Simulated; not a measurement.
# MgO: vibrational heat capacity

Periclase (MgO) in the cubic space group Fm3̄m, with a = 4.217 Å. The phonons behind the curve were computed with PBEsol from force constants that density-functional perturbation theory gave on 4 × 4 × 4 wavevectors (a plane-wave cutoff of 420 eV and 8 × 8 × 8 k-points).

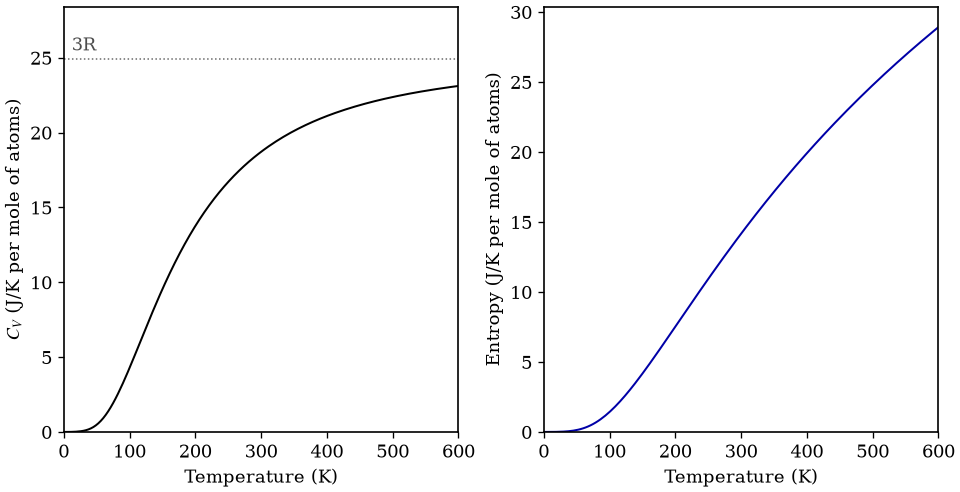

At 300 K the heat capacity is 18.7 J/K per mole of atoms, 75 % of the classical 3R = 24.9. Half of 3R is reached at 183 K and 90 % at 508 K. The highest phonon frequency is 691 cm⁻¹, which corresponds to 994 K: far below that temperature the stiffest modes are hardly excited. The vibrational entropy at 300 K is 14.1 J/K per mole of atoms. The calculation is harmonic and at constant volume, so a measured heat capacity at constant pressure lies somewhat higher at high temperature.

Run time: 60 s on 4 threads of Arm Neoverse N1, shared host (DFPT phonons, PBEsol, MgO, 2 atoms, k-mesh 8×8×8, cutoff 420 eV, q-mesh 4×4×4).
